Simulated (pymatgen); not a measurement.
# Y₃Ge₅ with part of its Y replaced by Yb

Y₃Ge₅ (space group Fdd2, No. 43), a = 5.769 Å, b = 17.369 Å and c = 13.740 Å (computed by DFT). Kinematic patterns for neutrons of 1.594 Å, with 50 % of the Y atoms replaced at random by Yb. Each pattern is scaled to its strongest line.

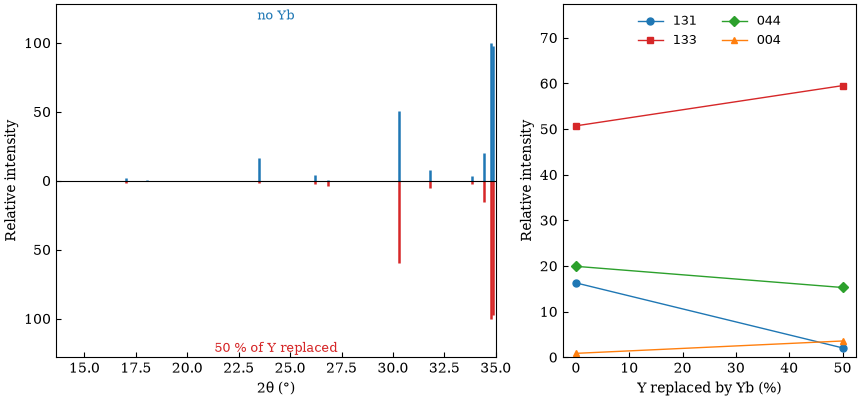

(131) at 23.48° changes most, from 16 % of the strongest line to 2 %. The cell was kept fixed, so the lines stay where they are; in a real solid solution the lattice constants would change too and shift them. The structure is taken as given: this run doesn't tell whether it is the form that the compound takes at room conditions.

Wall times of the underlying runs (pymatgen, neutron powder pattern, Y3Ge5): 2 runs, 1.2 s each, on 1 thread of Arm Neoverse V2, shared host.
